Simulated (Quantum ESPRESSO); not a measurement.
# ZnSe (Stilleite): zone-centre phonons, part 2 of 2

Aim: the zone-centre modes of ZnSe (Stilleite).

Quantum ESPRESSO 7.5; DFT LDA, scalar-relativistic, plane waves, GBRV ultrasoft pseudopotentials.

So far. Step 2 (A first look): A gap of 1.0 eV opens on this mesh, so the crystal is taken as an insulator; the start stands at -3.4 GPa. Step 4 (Ground state): The cell stands at -0.23 GPa, close enough for stiff modes, while soft ones can move. The relaxed cell has a = 5.570 Å (conventional setting).

### 5. Zone-centre response

At q = 0 one unit cell holds all displacements; symmetry groups them into irreducible representations that are solved one by one. The response to a field gives ε∞ and the Born charges, which polar modes need.

The input, ph.in:

```
phonons
 &inputph
    prefix='x',
    outdir='./tmp',
    fildyn='g.dyn',
    tr2_ph=1.0d-18,
    epsil=.true.,
 /
0.000000000000 0.000000000000 0.000000000000
```

Run with:

```bash
> OMP_NUM_THREADS=1 mpirun -n 4 ph.x -nk 4 -in ph.in > ph.out
```

Output:

```text
[banners, grids, parts of the stress and lines that vanish by symmetry left out]
[banner, memory and clock lines left out]
Program PHONON v.7.5

     ./tmp/x.save/

     IMPORTANT: XC functional enforced from input :
     Exchange-correlation= PZ
                           (   1   1   0   0   0   0   0)
     Any further DFT definition will be discarded
     Please, verify this is what you really want

     G-vector sticks info

     Reading collected, re-writing distributed wavefunctions in ./tmp/

     Number and degeneracy of irreps per q-point
       N         xq(1)         xq(2)         xq(3)   N irreps
       1   0.000000000   0.000000000   0.000000000       2
        3   3

     Calculation of q =    0.0000000   0.0000000   0.0000000

     phonons

     bravais-lattice index     =            0
     lattice parameter (alat)  =       7.4434  a.u.
     unit-cell volume          =     291.6124 (a.u.)^3
     number of atoms/cell      =            2
     number of atomic types    =            2
     kinetic-energy cut-off    =      45.0000  Ry
     charge density cut-off    =     270.0000  Ry
     convergence threshold     =      1.0E-18
     beta                      =       0.7000
     number of iterations used =            4
     Exchange-correlation= PZ
                           (   1   1   0   0   0   0   0)

     celldm(1)=    7.44344  celldm(2)=    0.00000  celldm(3)=    0.00000
     celldm(4)=    0.00000  celldm(5)=    0.00000  celldm(6)=    0.00000

     crystal axes: (cart. coord. in units of alat)
               a(1) = (  0.0000  0.7071  0.7071 )
               a(2) = (  0.7071  0.0000  0.7071 )
               a(3) = (  0.7071  0.7071  0.0000 )

     reciprocal axes: (cart. coord. in units 2 pi/alat)
               b(1) = ( -0.7071  0.7071  0.7071 )
               b(2) = (  0.7071 -0.7071  0.7071 )
               b(3) = (  0.7071  0.7071 -0.7071 )

     Atoms inside the unit cell:

     Cartesian axes

     site n.  atom      mass           positions (alat units)
        1  Zn     65.3800   tau(    1) = (    0.00000    0.00000    0.00000  )
        2  Se     78.9710   tau(    2) = (    0.35355    0.35355    0.35355  )

     Computing dynamical matrix for
                    q = (   0.0000000   0.0000000   0.0000000 )

     25 Sym.Ops. (with q -> -q+G )

     G cutoff =  378.9233  (  22075 G-vectors)     FFT grid: ( 40, 40, 40)
     G cutoff =  252.6155  (  11935 G-vectors)  smooth grid: ( 32, 32, 32)
     number of k points=    29
                       cart. coord. in units 2pi/alat
        k(    1) = (   0.0000000   0.0000000   0.0000000), wk =   0.0039062
        k(    2) = (   0.0883883   0.0883883  -0.0883883), wk =   0.0312500
        k(    3) = (   0.1767767   0.1767767  -0.1767767), wk =   0.0312500
        [... further k-points left out ...]

     PseudoPot. # 1 for Zn read from file:
     ./pseudo/Zn.upf
     Pseudo is Ultrasoft, Zval = 20.0
     Using radial grid of  943 points,  6 beta functions with:
                l(1) =   0
                l(2) =   0
                l(3) =   1
                l(4) =   1
                l(5) =   2
                l(6) =   2
     Q(r) pseudized with  8 coefficients,  rinner =    1.100   1.100   1.100
                                                       1.100   1.100

     PseudoPot. # 2 for Se read from file:
     ./pseudo/Se.upf
     Pseudo is Ultrasoft + core correction, Zval =  6.0
     Using radial grid of  877 points,  6 beta functions with:
                l(1) =   0
                l(2) =   0
                l(3) =   1
                l(4) =   1
                l(5) =   2
                l(6) =   2
     Q(r) pseudized with  8 coefficients,  rinner =    1.300   1.300   1.300
                                                       1.300   1.300

     Mode symmetry, T_d (-43m)  point group:

     Electric field:
     Dielectric constant
     Born effective charges as d Force / d E

     Atomic displacements:
     There are    2 irreducible representations

     Representation     1      3 modes -  To be done

     Representation     2      3 modes -  To be done

     Alpha used in Ewald sum =   2.6000

     Electric Fields Calculation

      iter #   1   av.it.:   9.5
      thresh= 1.000E-02 alpha_mix =  0.700 |ddv_scf|^2 =  1.890E-07

      iter #   2   av.it.:  19.9
      thresh= 4.347E-05 alpha_mix =  0.700 |ddv_scf|^2 =  9.804E-09

      iter #   3   av.it.:  19.9
      thresh= 9.902E-06 alpha_mix =  0.700 |ddv_scf|^2 =  1.024E-10

      iter #   4   av.it.:  21.5
      thresh= 1.012E-06 alpha_mix =  0.700 |ddv_scf|^2 =  1.779E-12

      iter #   5   av.it.:  20.3
      thresh= 1.334E-07 alpha_mix =  0.700 |ddv_scf|^2 =  8.180E-14

      iter #   6   av.it.:  20.4
      thresh= 2.860E-08 alpha_mix =  0.700 |ddv_scf|^2 =  1.574E-16

      iter #   7   av.it.:  22.0
      thresh= 1.255E-09 alpha_mix =  0.700 |ddv_scf|^2 =  8.780E-18

      iter #   8   av.it.:  21.8
      thresh= 2.963E-10 alpha_mix =  0.700 |ddv_scf|^2 =  1.687E-20

     End of electric fields calculation

          Dielectric constant in cartesian axis

          (       8.401571884       0.000000000      -0.000000000 )
          (       0.000000000       8.401571884       0.000000000 )
          (       0.000000000       0.000000000       8.401571884 )

          Effective charges (d Force / dE) in cartesian axis without acoustic sum rule applied (asr)

           atom    1  Zn    Mean Z*:        1.98315
      Ex  (        1.98315        0.00000        0.00000 )
      Ey  (        0.00000        1.98315       -0.00000 )
      Ez  (        0.00000       -0.00000        1.98315 )
           atom    2  Se    Mean Z*:       -2.03876
      Ex  (       -2.03876        0.00000        0.00000 )
      Ey  (       -0.00000       -2.03876       -0.00000 )
      Ez  (        0.00000       -0.00000       -2.03876 )

          Effective charges Sum: Mean:       -0.05560
             -0.05560        0.00000        0.00000
              0.00000       -0.05560       -0.00000
              0.00000       -0.00000       -0.05560

          Effective charges (d Force / dE) in cartesian axis with asr applied:
           atom    1  Zn    Mean Z*:        2.01095
      E*x (        2.01095        0.00000        0.00000 )
      E*y (        0.00000        2.01095       -0.00000 )
      E*z (        0.00000       -0.00000        2.01095 )
           atom    2  Se    Mean Z*:       -2.01095
      E*x (       -2.01095       -0.00000       -0.00000 )
      E*y (       -0.00000       -2.01095        0.00000 )
      E*z (       -0.00000        0.00000       -2.01095 )

     Representation #   1 modes #   1   2   3

     Self-consistent Calculation

      iter #   1   av.it.:   8.2
      thresh= 1.000E-02 alpha_mix =  0.700 |ddv_scf|^2 =  8.010E-08

      iter #   2   av.it.:  21.0
      thresh= 2.830E-05 alpha_mix =  0.700 |ddv_scf|^2 =  3.826E-09

      iter #   3   av.it.:  21.2
      thresh= 6.186E-06 alpha_mix =  0.700 |ddv_scf|^2 =  2.611E-10

      iter #   4   av.it.:  20.6
      thresh= 1.616E-06 alpha_mix =  0.700 |ddv_scf|^2 =  1.352E-12

      iter #   5   av.it.:  22.4
      thresh= 1.163E-07 alpha_mix =  0.700 |ddv_scf|^2 =  1.059E-14

      iter #   6   av.it.:  22.0
      thresh= 1.029E-08 alpha_mix =  0.700 |ddv_scf|^2 =  2.502E-16

[...]
End of self-consistent calculation

     Convergence has been achieved

     Representation #   2 modes #   4   5   6

     Self-consistent Calculation

[...]
iter #   3   av.it.:  22.6
      thresh= 3.536E-05 alpha_mix =  0.700 |ddv_scf|^2 =  4.675E-09

      iter #   4   av.it.:  22.5
      thresh= 6.837E-06 alpha_mix =  0.700 |ddv_scf|^2 =  7.649E-11

      iter #   5   av.it.:  21.6
      thresh= 8.746E-07 alpha_mix =  0.700 |ddv_scf|^2 =  1.577E-12

      iter #   6   av.it.:  22.7
      thresh= 1.256E-07 alpha_mix =  0.700 |ddv_scf|^2 =  7.253E-15

      iter #   7   av.it.:  22.2
      thresh= 8.516E-09 alpha_mix =  0.700 |ddv_scf|^2 =  2.977E-16

      iter #   8   av.it.:  21.0
      thresh= 1.725E-09 alpha_mix =  0.700 |ddv_scf|^2 =  3.213E-18

      iter #   9   av.it.:  22.4
      thresh= 1.792E-10 alpha_mix =  0.700 |ddv_scf|^2 =  1.793E-20

     End of self-consistent calculation

     Convergence has been achieved

     Number of q in the star =    1
     List of q in the star:
          1   0.000000000   0.000000000   0.000000000

          Dielectric constant in cartesian axis

          (       8.401571884       0.000000000      -0.000000000 )
          (       0.000000000       8.401571884       0.000000000 )
          (       0.000000000       0.000000000       8.401571884 )

          Effective charges (d Force / dE) in cartesian axis without acoustic sum rule applied (asr)

           atom    1  Zn    Mean Z*:        1.98315
      Ex  (        1.98315        0.00000        0.00000 )
      Ey  (        0.00000        1.98315       -0.00000 )
      Ez  (        0.00000       -0.00000        1.98315 )
           atom    2  Se    Mean Z*:       -2.03876
      Ex  (       -2.03876        0.00000        0.00000 )
      Ey  (       -0.00000       -2.03876       -0.00000 )
      Ez  (        0.00000       -0.00000       -2.03876 )

          Effective charges Sum: Mean:       -0.05560
             -0.05560        0.00000        0.00000
              0.00000       -0.05560       -0.00000
              0.00000       -0.00000       -0.05560

          Effective charges (d Force / dE) in cartesian axis with asr applied:
           atom    1  Zn    Mean Z*:        2.01095
      E*x (        2.01095        0.00000        0.00000 )
      E*y (        0.00000        2.01095       -0.00000 )
      E*z (        0.00000       -0.00000        2.01095 )
           atom    2  Se    Mean Z*:       -2.01095
      E*x (       -2.01095       -0.00000       -0.00000 )
      E*y (       -0.00000       -2.01095        0.00000 )
      E*z (       -0.00000        0.00000       -2.01095 )

     Diagonalizing the dynamical matrix

     q = (    0.000000000   0.000000000   0.000000000 )

 **************************************************************************
     freq (    1) =      -0.255112 [THz] =      -8.509635 [cm-1]
     freq (    2) =      -0.255112 [THz] =      -8.509635 [cm-1]
     freq (    3) =      -0.255112 [THz] =      -8.509635 [cm-1]
     freq (    4) =       6.540158 [THz] =     218.156178 [cm-1]
     freq (    5) =       6.540158 [THz] =     218.156178 [cm-1]
     freq (    6) =       6.540158 [THz] =     218.156178 [cm-1]
 **************************************************************************

     Mode symmetry, T_d (-43m)  point group:

     freq (   1-   3) =         -8.5  [cm-1]   --> T_2  G_15 P_4   I+R
     freq (   4-   6) =        218.2  [cm-1]   --> T_2  G_15 P_4   I+R
```

Run time: 3.2 min. Hardware: 4 MPI ranks of AMD EPYC (Zen 3), shared host; 13 min of CPU time.

Read from the output:

```yaml
miss_of_the_charge_sum_rule: 0.05561 e
largest_acoustic_frequency_at_the_zone_centre_before_the_sum_rule: -8.51 cm⁻¹
highest_optical_zone_centre_mode_no_lo_to_term: 218.2 cm⁻¹
lowest_optical_zone_centre_mode: 218.2 cm⁻¹
mean_high_frequency_dielectric_constant: 8.402
largest_born_charge_in_size_third_of_the_trace: 2.039 e
```

Born charge (rows field, columns displacement), before the sum rule (e), principal values of the symmetric part by kind of site:

| atom | atoms with these values | low | middle | high | mean |
| --- | --- | --- | --- | --- | --- |
| Zn1 | 1 | 1.98 | 1.98 | 1.98 | 1.98 |
| Se2 | 1 | -2.04 | -2.04 | -2.04 | -2.04 |

In full for Se2:

```
-2.04  0.00  0.00
 0.00 -2.04  0.00
 0.00  0.00 -2.04
```

High-frequency dielectric tensor:

```
8.40 0.00 0.00
0.00 8.40 0.00
0.00 0.00 8.40
```

The acoustic modes at Γ come out as far as 8.5 cm⁻¹ from zero, where they should vanish, a small numerical error; the Born charges miss their sum rule by 0.056 e, too much: mesh or cutoff is short for the field response.

### 6. Modes with the sum rule

A rigid shift of the crystal must cost nothing, but grids and finite bases break this; the acoustic sum rule is imposed before the matrix is diagonalised again. With Born charges the intensities follow, and the static dielectric tensor.

The input, dynmat.in:

```
 &input
    fildyn='g.dyn',
    asr='simple',
    fileig='dynmat.eig',
    lperm=.true.,
 /
```

Run with:

```bash
> dynmat.x -in dynmat.in > dynmat.out
```

Output:

```text
[banner, memory and clock lines left out]
Program DYNMAT v.7.5

     Reading Dynamical Matrix from file g.dyn
     ...Force constants read
     ...epsilon and Z* read
     A direction for q was not specified:TO-LO splitting will be absent

     Polarizability (A^3 units)
     multiply by 0.288418 for Clausius-Mossotti correction
        25.452089    0.000000    0.000000
         0.000000   25.452089    0.000000
        -0.000000    0.000000   25.452089

     IR activities are in (D/A)^2/amu units

# mode   [cm-1]    [THz]      IR
    1      0.00    0.0000    0.0000
    2      0.00    0.0000    0.0000
    3      0.00    0.0000    0.0000
    4    218.33    6.5455    2.6084
    5    218.33    6.5455    2.6084
    6    218.33    6.5455    2.6084

Electronic dielectric permittivity tensor (relative, adimensional)
         8.401572    0.000000    0.000000
         0.000000    8.401572    0.000000
        -0.000000    0.000000    8.401572

 ... with zone-center polar mode contributions
        11.102290    0.000000    0.000000
         0.000000   11.102290    0.000000
         0.000000    0.000000   11.102290
```

Elapsed: 0.83 s, on 1 thread.

Numbers from this step:

| Item | Value |
| --- | --- |
| highest optical zone-centre mode (no LO-TO term) | 218.3 cm⁻¹ |
| lowest optical zone-centre mode | 218.3 cm⁻¹ |
| mean static dielectric constant | 11.10 |

Unit eigenvectors of the mass-weighted matrix after the sum rule; no LO-TO term. Modes at Γ, with each element's share of the kinetic energy:

| mode | frequency (cm⁻¹) | symmetry | Zn % | Se % |
| --- | --- | --- | --- | --- |
| 1 | 0.0 | acoustic | 45 | 55 |
| 2 | 0.0 | acoustic | 45 | 55 |
| 3 | 0.0 | acoustic | 45 | 55 |
| 4 | 218.3 | T2 | 55 | 45 |
| 5 | 218.3 | T2 | 55 | 45 |
| 6 | 218.3 | T2 | 55 | 45 |

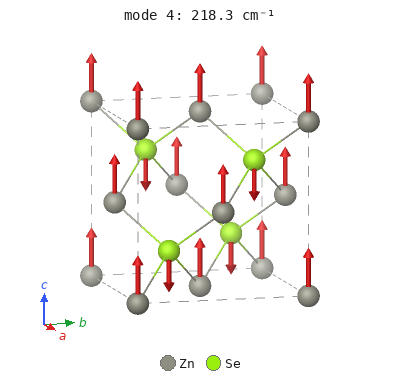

Displacement patterns of mode 4 at Γ; arrows are exaggerated. Bonds to atoms that aren't drawn are left out. Some periodic images of atoms are drawn too.

Degenerate modes summed, no LO-TO term. Lines of the infrared spectrum (strongest = 100):

| position (cm⁻¹) | lines merged | label | IR intensity, relative |
| --- | --- | --- | --- |
| 218 | 3 | T2 | 100 |

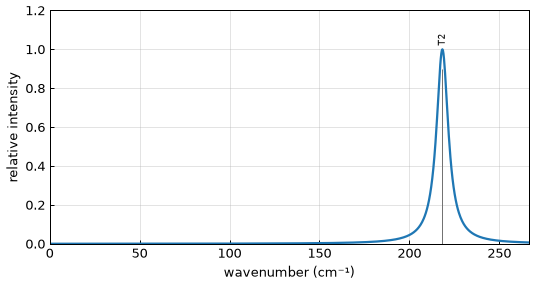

The infrared spectrum, broadened with Lorentzians of width 8 cm⁻¹; bars mark the lines.

Static dielectric tensor (ions relaxed, fixed cell):

```
11.10  0.00  0.00
 0.00 11.10  0.00
 0.00  0.00 11.10
```

The rule moves no optical mode by more than 0.2 cm⁻¹.

### 7. The LO-TO splitting (1 0 0)

A longitudinal polar mode sets up a macroscopic field that stiffens it; the term hangs on the direction from which q goes to zero.

The input, dynmat.in:

```
 &input
    fildyn='g.dyn',
    asr='simple',
    fileig='dynmat.eig',
    q(1)=1.0,
    q(2)=0.0,
    q(3)=0.0,
 /
```

Run with:

```bash
> dynmat.x -in dynmat.in > dynmat.out
```

Output:

```text
[banner, memory and clock lines left out]
Program DYNMAT v.7.5

     Reading Dynamical Matrix from file g.dyn
     ...Force constants read
     ...epsilon and Z* read

     Polarizability (A^3 units)
     multiply by 0.288418 for Clausius-Mossotti correction
        25.452089    0.000000    0.000000
         0.000000   25.452089    0.000000
        -0.000000    0.000000   25.452089

     IR activities are in (D/A)^2/amu units

# mode   [cm-1]    [THz]      IR
    1     -0.00   -0.0000    0.0000
    2      0.00    0.0000    0.0000
    3      0.00    0.0000    0.0000
    4    218.33    6.5455    2.6084
    5    218.33    6.5455    2.6084
    6    250.99    7.5244    2.6084
```

Elapsed: 0.84 s, on 1 thread.

Numbers from this step:

```
highest mode moved by the LO-TO term : 251.0 cm⁻¹
```

Zone-centre frequencies as printed; negative means imaginary. Modes:

| mode | frequency (cm⁻¹) |
| --- | --- |
| 1 | 0 |
| 2 | 0 |
| 3 | 0 |
| 4 | 218.3 |
| 5 | 218.3 |
| 6 | 251 |

The field moves one mode, from 218 to 251 cm⁻¹; the others stay.

### 8. Outcome

```
space group after relaxation                                                            : F-43m
volume per atom                                                                         : 21.6 Å³
gap on the k-mesh                                                                       : 1.23 eV
highest optical zone-centre mode (no LO-TO term)                                        : 218.3 cm⁻¹
highest mode moved by the LO-TO term (probably not converged in the k mesh)             : 251.0 cm⁻¹
mean high-frequency dielectric constant (probably not converged in the k mesh)          : 8.40
largest Born charge in size (third of the trace) (probably not converged in the k mesh) : 2.04 e
mean static dielectric constant (probably not converged in the k mesh)                  : 11.1
imaginary optical modes at the zone centre (no q mesh in this session)                  : none
```

What this shows: At the LDA level the optical modes of ZnSe (Stilleite) at the zone centre (no LO-TO term) lie at 218 cm⁻¹. Along the directions run, the highest mode that the macroscopic field moves lies at 251 cm⁻¹. Lattice motion raises the mean dielectric constant from 8.402 to 11.10. The Born charges miss their sum rule by 0.056 e, a sign that the k mesh or the cutoff is short for the field response. ε∞, the Born charges and what follows from them are probably not converged in the k mesh. The Lyddane-Sachs-Teller relation holds: (ωLO/ωTO)² is 1.32 and ε₀/ε∞ is 1.32. Left out of this account: PBE with GBRV ultrasoft, since it is gradient-corrected and no frozen-mode check or second program bears its response out; PBEsol with GBRV ultrasoft, since it is gradient-corrected and no frozen-mode check or second program bears its response out. What is said of the levels holds for those shown. These are harmonic frequencies at zero temperature: anharmonic shifts and linewidths and thermal expansion are left out.

Computed beside measured:

```
             quantity  measured  LDA GBRV ultrasoft, Quantum ESPRESSO
Raman mode, TO (cm⁻¹)       207                          218 (+5.5 %)
```

Measured values from arxiv:2008.07187 (2020).

Verdict: The Raman mode is off by +5.5 %: fair agreement. The grades are ours: good and fair within 3 and 7 % for the Raman mode. Zero-point motion and thermal expansion are not in the computed Raman mode. Limits of convergence are named above.

[Host names and launcher messages were left out of these logs when they were recorded.]

[Logs are printed without paths, hosts, clocks, repeated set-up lines and the standing remarks that a program may print on its own settings, such as how far it seeks lower states.]

[Hosts, paths, dates, database ids (printed as entryN), source tags and the programs' standing remarks are cut or masked in the printed files.]
